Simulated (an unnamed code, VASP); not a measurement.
# PIr2 in two plane-wave programs

Aim: how closely do two programs agree when they are given the same cell, functional and k mesh? The cell is a member of a volume series, scaled by 1.015 from a relaxed one, so a pressure remains.

Main program and level: unnamed code; plane waves, with VASP 6.6.1 beside it; single point at LDA.

### 1. The starting structure

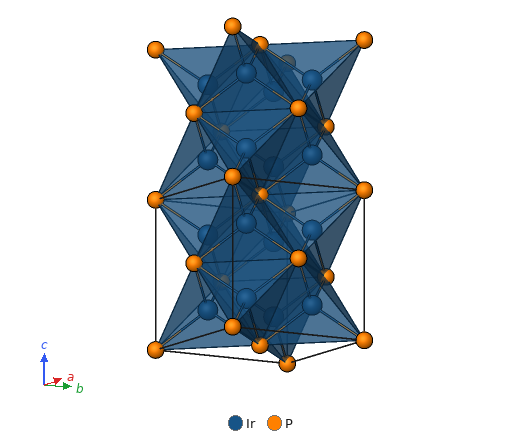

The starting structure, seen from a free direction (iridium blue, phosphorus orange). 1×1×2 cells are drawn. This picture shows the conventional cell, with its axes. Some periodic images of atoms are drawn too.

Structure file:

```cif
data_structure
_symmetry_space_group_name_H-M 'Fm-3m'
_symmetry_Int_Tables_number 225
_cell_length_a 5.5447
_cell_length_b 5.5447
_cell_length_c 5.5447
_cell_angle_alpha 90.000
_cell_angle_beta 90.000
_cell_angle_gamma 90.000
_cell_volume 170.47
loop_
_atom_site_label
_atom_site_type_symbol
_atom_site_symmetry_multiplicity
_atom_site_Wyckoff_symbol
_atom_site_fract_x
_atom_site_fract_y
_atom_site_fract_z
_atom_site_occupancy
Ir1 Ir 8 c 0.25000 0.25000 0.75000 1
P1 P 4 a 0.00000 0.00000 0.00000 1
```

### 2. VASP: single point, LDA

With cell and atoms fixed, the geometry can't cause a difference; cores, projectors, grids and the points listed under the comparison can.

Lines of VASP's logs that name or quote its potential files are left out.

The input asks for a relaxation, which ended at its first step since no free force or stress exceeded the threshold; so it serves as a single point.

Input file INCAR:

```
SYSTEM = PIr2
PREC = Accurate
ENCUT = 450
EDIFF = 1E-06
NELM = 100
ISMEAR = 1
SIGMA = 0.15
LREAL = .FALSE.
ALGO = Normal
GGA = CA
NBANDS = 17
LASPH = .TRUE.
LORBIT = 11
LWAVE = .FALSE.
LCHARG = .FALSE.
KPAR = 4
IBRION = 2
NSW = 30
ISIF = 4
EDIFFG = -0.01
```

Input file POSCAR:

```
PIr2
1.0
    0.0000000000      2.7723628615      2.7723628615
    2.7723628615      0.0000000000      2.7723628615
    2.7723628615      2.7723628615      0.0000000000
Ir P
2 1
Direct
    0.7500000000      0.7500000000      0.7500000000
    0.2500000000      0.2500000000      0.2500000000
    0.0000000000      0.0000000000      0.0000000000
```

Input file KPOINTS:

```
Automatic mesh
0
Gamma
12 12 12
0 0 0
```

The projector-augmented-wave data sets are Ir and P (LDA family, release 64).

Started as:

```sh
mpirun -np 4 vasp_std
```

Numbers of over 12 decimals in the logs are rounded to 6 here.

The program printed:

```text
[banner, memory and clock lines left out]
running    4 mpi-ranks, on    1 nodes
 distrk:  each k-point on    1 cores,    4 groups
 distr:  one band on    1 cores,    1 groups

 POSCAR found type information on POSCAR IrP
 POSCAR found :  2 types and       3 ions
 LDA part: xc-table for (Slater(with rela. corr.)+CA(PZ))
 , standard interpolation
 POSCAR, INCAR and KPOINTS ok, starting setup
 FFT: planning ... GRIDC
 FFT: planning ... GRID_SOFT
 FFT: planning ... GRID
 WAVECAR not read
 entering main loop
       N       E                     dE             d eps       ncg     rms          rms(c)
DAV:   1     0.174319307540E+03    0.17432E+03   -0.94238E+03  2448   0.112E+03
DAV:   2    -0.193527911429E+02   -0.19367E+03   -0.18434E+03  2450   0.343E+02
DAV:   3    -0.289541456927E+02   -0.96014E+01   -0.93909E+01  3317   0.781E+01
DAV:   4    -0.291497506558E+02   -0.19560E+00   -0.19498E+00  2957   0.113E+01
DAV:   5    -0.291544373426E+02   -0.46867E-02   -0.46847E-02  3483   0.167E+00    0.246E+01
DAV:   6    -0.281543441583E+02    0.10001E+01   -0.30126E+00  3613   0.196E+01    0.941E+00
DAV:   7    -0.280548839483E+02    0.99460E-01   -0.94320E-02  2979   0.260E+00    0.477E+00
DAV:   8    -0.280259165327E+02    0.28967E-01   -0.38149E-02  2860   0.112E+00    0.705E-01
DAV:   9    -0.280253788117E+02    0.53772E-03   -0.31180E-03  2998   0.432E-01    0.407E-01
DAV:  10    -0.280252376941E+02    0.14112E-03   -0.51827E-04  3233   0.262E-01    0.458E-02
DAV:  11    -0.280252238979E+02    0.13796E-04   -0.43835E-05  3274   0.709E-02    0.320E-02
DAV:  12    -0.280252223291E+02    0.15687E-05   -0.30835E-06  2995   0.104E-02    0.535E-03
DAV:  13    -0.280252221798E+02    0.14935E-06   -0.45860E-07  1602   0.547E-03
   1 F= -.28025222E+02 E0= -.28025181E+02  d E =-.280252E+02
 curvature:   0.00 expect dE= 0.000E+00 dE for cont linesearch  0.000E+00
 trial: gam= 0.00000 g(F)=  0.203E-50 g(S)=  0.114E-32 ort = 0.000E+00 (trialstep = 0.100E+01)
 search vector abs. value=  0.100E-09
 reached required accuracy - stopping structural energy minimisation
```

Parts of OUTCAR (step 2):

```text
ion  position               nearest neighbor table
   1  0.750  0.750  0.750-   3 2.40   3 2.40   3 2.40   3 2.40   2 2.77   2 2.77   2 2.77   2 2.77
                             2 2.77   2 2.77
   2  0.250  0.250  0.250-   3 2.40   3 2.40   3 2.40   3 2.40   1 2.77   1 2.77   1 2.77   1 2.77
                             1 2.77   1 2.77
   3  0.000  0.000  0.000-   1 2.40   2 2.40   1 2.40   1 2.40   1 2.40   2 2.40   2 2.40   2 2.40

  LATTYP: Found a face centered cubic cell.
 ALAT       =     5.5447257230

 Subroutine GETGRP returns: Found 48 space group operations
 (whereof 48 operations were pure point group operations)

The static configuration has the point symmetry O_h .

 Found     72 irreducible k-points:

   k-points           NKPTS =     72   k-points in BZ     NKDIM =     72   number of bands    NBANDS=     17

   dimension x,y,z NGX =    28 NGY =   28 NGZ =   28
   dimension x,y,z NGXF=    56 NGYF=   56 NGZF=   56

   ENCUT  =  450.0 eV  33.07 Ry    5.75 a.u.   6.78  6.78  6.78*2*pi/ulx,y,z

   NELECT =      23.0000    total number of electrons

 k-points in reciprocal lattice and weights: Automatic mesh
   0.00000000  0.00000000  0.00000000       0.001
   0.08333333  0.00000000  0.00000000       0.005
   0.16666667  0.00000000  0.00000000       0.005
   0.25000000  0.00000000  0.00000000       0.005
   0.33333333  0.00000000  0.00000000       0.005
   0.41666667  0.00000000  0.00000000       0.005
   0.50000000  0.00000000  0.00000000       0.002
   0.08333333  0.08333333  0.00000000       0.003
   0.16666667  0.08333333  0.00000000       0.014
[...]
-0.33333333  0.50000000  0.16666667       0.007
  -0.25000000  0.50000000  0.25000000       0.003

 average (electrostatic) potential at core
       1 -48.7435       2 -48.7435       3 -81.2637

 E-fermi :   9.7923

 k-point     1 :       0.0000    0.0000    0.0000
  band No.  band energies     occupation
    ...
      5       3.8490      2.00000
      6       3.8490      2.00000
      7       9.2433      2.00000
      8       9.2433      2.00000
      9       9.2433      2.00000
     10      10.1792     -0.00161
     11      11.3662     -0.00000
     12      11.3662     -0.00000
     13      14.1735      0.00000
     14      14.1735      0.00000
    ...

 k-point     2 :       0.0833    0.0000    0.0000
  band No.  band energies     occupation
    ...
      5       3.9270      2.00000
      6       3.9270      2.00000
      7       9.0509      2.00000
      8       9.1238      2.00000
      9       9.1238      2.00000
     10      10.4052     -0.00000
     11      10.9996     -0.00000
     12      10.9996     -0.00000
     13      13.4746      0.00000
     14      14.0807      0.00000
    ...

 k-point     3 :       0.1667    0.0000    0.0000
  band No.  band energies     occupation
    ...
      5       4.1598      2.00000
      6       4.1598      2.00000
      7       8.5544      2.00000
      8       8.7751      2.00000
      9       8.7751      2.00000
     10      10.2042     -0.00072
     11      10.2042     -0.00072
     12      11.0033     -0.00000
     13      11.9763     -0.00000
     14      14.0435      0.00000
    ...

  Total       -1.2244964     -1.2244964     -1.2244964     -0.0000000      0.0000000     -0.0000000
  in kB      -46.0349716    -46.0349716    -46.0349716     -0.0000000      0.0000000     -0.0000000
  external PRESSURE =     -46.0349716 kB  Pullay stress =       0.0000000 kB

  energy-cutoff  :      450.00
  volume of cell :       42.62
      direct lattice vectors                 reciprocal lattice vectors
     0.000000000  2.772362861  2.772362861    -0.180351572  0.180351572  0.180351572
     2.772362861  0.000000000  2.772362861     0.180351572 -0.180351572  0.180351572
     2.772362861  2.772362861  0.000000000     0.180351572  0.180351572 -0.180351572

 POSITION                                       TOTAL-FORCE (eV/Angst)
 -----------------------------------------------------------------------------------
      4.15854      4.15854      4.15854         0.000000      0.000000      0.000000
      1.38618      1.38618      1.38618         0.000000     -0.000000     -0.000000
      0.00000      0.00000      0.00000        -0.000000     -0.000000     -0.000000
 -----------------------------------------------------------------------------------
    total drift:                                0.000000      0.000000     -0.000000

  FREE ENERGIE OF THE ION-ELECTRON SYSTEM (eV)
  ---------------------------------------------------
  free  energy   TOTEN  =       -28.0252221798 eV

  energy  without entropy=      -28.0250989101  energy(sigma->0) =      -28.02518109

 reached required accuracy - stopping structural energy minimisation

 total charge
# of ion       s       p       d       tot
------------------------------------------
    1        0.631   0.693   7.295   8.619
    2        0.631   0.693   7.295   8.619
    3        0.955   1.402   0.000   2.357
--------------------------------------------------
tot          2.217   2.788  14.591  19.596

[... 3 further parts left out ...]
```

CONTCAR:

```
PIr2
   1.00000000000000
     0.0000000000000000    2.7723628615000000    2.7723628615000000
     2.7723628615000000    0.0000000000000000    2.7723628615000000
     2.7723628615000000    2.7723628615000000    0.0000000000000000
  Ir              P
     2     1
Direct
     0.7500000000000000    0.7500000000000000    0.7500000000000000
     0.2500000000000000    0.2500000000000000    0.2500000000000000
     0.0000000000000000    0.0000000000000000    0.0000000000000000
```

### 3. The unnamed code: single point, LDA

The unnamed code runs on its default PAW (the set named soft_2) files.

The same cell, functional (in two slightly different forms), mesh and smearing now go to the unnamed code, which takes its cutoff from its data sets.

Input file input.yaml:

```yaml
crystal:
  lattice:
    - [0.0, 2.77236286, 2.77236286]
    - [2.77236286, 0.0, 2.77236286]
    - [2.77236286, 2.77236286, 0.0]
  atoms:
    - { symbol: Ir, position: [0.75, 0.75, 0.75] }
    - { symbol: Ir, position: [0.25, 0.25, 0.25] }
    - { symbol: P, position: [0.0, 0.0, 0.0] }
hamiltonian:
  xc: lda
  pseudopotentials: { kind: paw }
kpoints:
  mp_grid: { grid: [12, 12, 12] }
scf:
  occupations: { method: methfessel_paxton, width: 0.15 }
  n_extra_bands: 4
output:
  forces: true
  stress: true
  eigenvalues: true
```

Started as:

```sh
dft run input.yaml --threads 2 --pin off --max-ram 4608MiB --backend cpu --events-out ev --progress --plain --runs-dir out
```

The program printed:

```text
scf.n_extra_bands = 4 over 20 filled bands (N_el = 39.0): the run solves 24 bands
Engine: dft, x86_64-unknown-linux-gnu
Pseudopotentials: kind: paw
Pseudopotential: Ir, paw, valence charge 17, recommended cutoff 420 eV (normal), Ir.paw
Pseudopotential: P, paw, valence charge 5, recommended cutoff 420 eV (normal), P.paw
Functional definition: SPW92
  exchange = slater_x
  correlation = pw_c
Crystal: 3 atoms, lattice volume = 42.617 Å³
Basis set: ecut = 420 eV, 869 PW (Γ)
Bands: 24, of which v1, the nominal top of the filled ones, is band 20 counted from 1 (19 counted from 0)
Symmetry: 48 space group operations
Space group: Fm-3m (ITA 225), of the structure as read, at distance tolerance 3.5e-5 Å
k-points: 72 of 1728
Non-local potential: Ir, projectors of the file, l = 0: 3, l = 1: 2, l = 2: 2, l = 3: 1
Non-local potential: P, projectors of the file, l = 0: 2, l = 1: 2, l = 2: 2
PAW form: soft (Blöchl's): semilocal exchange-correlation on the pseudo side does not see the compensation charge
PAW frozen core: Ir, regenerated for the run's functional, and the local potential with it (the file was generated under x = pbe(κ = 0.804, μ = 0.219515), c = pbe(β = 0.066725))
PAW frozen core: P, regenerated for the run's functional, and the local potential with it (the file was generated under x = pbe(κ = 0.804, μ = 0.219515), c = pbe(β = 0.066725))
PAW one-centre angular grid: Ir, 590 points (default); XC on 64 Gauss nodes
PAW one-centre angular grid: P, 110 points (default); XC on 64 Gauss nodes
Initial density: superposition of atomic densities (neutral atoms: chi_scale 0, normalization atom), corrected by the library's trained network
Initial wavefunctions: pseudopotential atomic-orbital guess
Functional: x = slater, c = lda
SCF iter   1: F=—  HF=-24054.062999 eV  |F-HF|=—  |Δ(HF+E_count)|=         —  Δρ=5.91e-3  dr2=6.73e-3  ethr=1.77e-3  ⟨swp⟩=5.1  Hψ=7337  notcnv=0
preconditioner: auto → Kerker (q_TF=auto, 2.688 Å⁻¹)  [metal: Δε(μ)=0.066 eV  Ē_g=8.503 eV  σ=0.150 eV  W_gap=0.36  n_scr=14 (ndim 8)  ℏωp=27.3 eV  f_vac=0.002  D(μ)=0.94/eV (n_scr^D=8)]
SCF iter   2: F=—  HF=-24054.062573 eV  |F-HF|=—  |Δ(HF+E_count)|=   4.25e-4  S|Δr|=    0.00e0  Δρ=3.25e-3  dr2=1.77e-3  ethr=1.73e-5  ⟨swp⟩=2.1  Hψ=2846  notcnv=0
SCF iter   3: F=—  HF=-24054.062301 eV  |F-HF|=—  |Δ(HF+E_count)|=   2.72e-4  S|Δr|=    0.00e0  Δρ=4.42e-4  dr2=8.24e-5  ethr=4.55e-6  ⟨swp⟩=1.5  Hψ=2064  notcnv=0
SCF iter   4: F=—  HF=-24054.062275 eV  |F-HF|=—  |Δ(HF+E_count)|=   2.60e-5  S|Δr|=    0.00e0  Δρ=1.33e-4  dr2=4.79e-6  ethr=2.11e-7  ⟨swp⟩=2.2  Hψ=2313  notcnv=0
SCF iter   5: F=-24054.062274 eV  HF=-24054.062274 eV  |F-HF|=4.86e-9  |Δ(HF+E_count)|=   9.72e-7  S|Δr|=    0.00e0  Δρ=9.81e-6  dr2=2.26e-8  ethr=2.56e-10  ⟨swp⟩=5.3  Hψ=8561  notcnv=0
SCF 1 converged in 5 iterations: F = -24054.062274 eV  dr2 = 2.26e-8
  greatest PAW one-centre occupation: 1.000 electrons in one spin orbital (limit 2), on the Ir atom at site 1 (counted from 0), in its partial waves of l = 0
SCF converged after 5 iterations
Stability not checked: this state was not tested for a lower state beside it, because cold or Methfessel-Paxton smearing, or corrected tetrahedra, fill the levels in a way that the test cannot read (fill_not_monotonic; see scf.lower_state_search)
Free energy (F): -24054.062274 eV
Harris-Foulkes:  -24054.062274 eV  (|F-HF|=4.86e-9)
Internal energy: -24054.062072 eV  (E = F + TS)
E sigma→0 (E₀):  -24054.062224 eV
Entropy (-TS):   -0.000202 eV (-0.067 meV/atom)
Fermi energy:    20.278322 eV
--- Per-component energies (eV) ---
  E_band       = -275.697964
  E_kinetic    = 1330.999721
  E_local      = -2895.467427  (includes V_loc(G=0)·N_el)
  E_nonlocal   = 192.895293
  E_hartree    = 1124.133512
  E_xc         = -598.113534
  E_vxc        = -666.055881  (∫ρ·V_xc dr)
  E_paw        = -18447.599111  (= ΣΔE_a)
  E_vpaw       = -486.336006  (= ΣTr[D̂ρ^β])
  E_aug_tail   = 0.000106  (compensation charges beyond the density's cutoff)
  E_ewald      = -4761.851188
  E_core_change = 0.940556  (= ΣΔE_core)
  E_smearing   = -0.000202  (= −TS)
  E_closure    = -0.000000  (closes the sum)
  Σ components = -24054.062274   (vs F -24054.062274, Δ=0.00e0)
--- Forces (eV/Å), atoms counted from 1 ---
  atom   1  Ir    -0.00000000     0.00000000     0.00000000
  atom   2  Ir    -0.00000000     0.00000000    -0.00000000
  atom   3  P     -0.00000000     0.00000000     0.00000000
  max |Σ_I F_I| component: 4.63e-17 eV/Å
--- Stress (GPa, compression-positive) ---
       -6.454390       0.000000      -0.000000
        0.000000      -6.454390      -0.000000
        0.000000      -0.000000      -6.454390
  P = ⅓ Tr σ = -6.4544 GPa (-64.544 kbar)
--- Band table (eV; the first three rows and the last of 72) ---
  k-point 0: bands = [... 16 lower, 19.7343, 20.6022, 21.8632, 21.8632, 24.6485, 24.6485, 24.6485, 25.2375]
  k-point 1: bands = [... 16 lower, 19.6145, 20.8292, 21.4925, 21.4925, 23.9432, 24.5584, 24.5584, 25.3357]
  k-point 2: bands = [... 16 lower, 19.2651, 20.6931, 20.6931, 21.4335, 22.4351, 24.5272, 24.5272, 25.6266]
  k-point 71: bands = [... 16 lower, 17.7366, 18.5151, 18.8927, 19.2683, 22.0646, 22.0646, 27.5468, 27.5468]
```

Wall time 2.7 s (2 threads of AMD EPYC 7B13 (Zen 3), shared host); peak memory 0.41 GiB.

Reading the cycles: dr2 is the Hartree energy of the density residual (eV), the measure of convergence; HF is the Harris–Foulkes estimate of the energy, which meets the free energy F at convergence.

The run ends at a pressure of -6.45 GPa.

### 4. Side by side

Known differences besides the PAW data sets themselves: the two LDA forms differ slightly; the data sets hold 39 valence electrons in the unnamed code (default PAW (the set named soft_2) files) and 23 in VASP; the cutoff is 420 eV in the unnamed code and 450 eV in VASP; the unnamed code makes its cores anew for this functional, VASP keeps those of its LDA data sets. Total energies have different zeros and are not compared.

The two programs side by side:

```tsv
quantity	unnamed code	VASP	difference
pressure (GPa)	-6.45	-4.60	-1.85
```

The unnamed code's pressure holds a Pulay correction of 0.05 GPa; VASP's holds none.

### 5. Looking for the cause

The difference is large enough to ask for its cause, so further runs change the set-up of one program at a time, as the table lists.

```tsv
run	difference in pressure (GPa)
as above	-1.9
cores kept as stored, as VASP does, whose cores stay as stored	-1.7
The unnamed code's all-electron LAPW method	-1.8
The unnamed code's larger PAW set (cutoff 740 eV)	-1.7
norm-conserving potentials (cutoff 925 eV)	-2.3
```

Wall times of the further runs, in the table's order: the unnamed code 1.9 s, the unnamed code 27 s, the unnamed code 7 s and the unnamed code 4.7 s, on 2 threads of AMD EPYC 7B13 (Zen 3), shared host.

### 6. Results

* difference in pressure (single point, LDA, volume scaled by 1.015): -1.9 GPa

**Reading.** The difference in pressure is -1.9 GPa (single point, LDA), beyond the 1 GPa picked in this series as the mark of a large difference. For single point, LDA: no further run halves the difference in pressure; only the unnamed code's side was varied, and the unnamed code's runs with other potentials lie closer to each other than to VASP, which for this quantity points to VASP's side; this was not tested here. The all-electron run, which needs no data set, lies 1.8 GPa from VASP and 0.063 GPa from the unnamed code's PAW result, so it sides with the unnamed code. Differences of this kind measure data sets and numerical settings, not the functional's error against experiment.

[Lines on the potential files, build, host, timing and source positions are cut from VASP's logs without a mark.]

[Logs are printed without paths, hosts, clocks, repeated set-up lines and the standing remarks that a program may print on its own settings, such as how far it seeks lower states.]

[Hosts, paths, dates, database ids (printed as entryN), source tags and the programs' standing remarks are cut or masked in the printed files.]
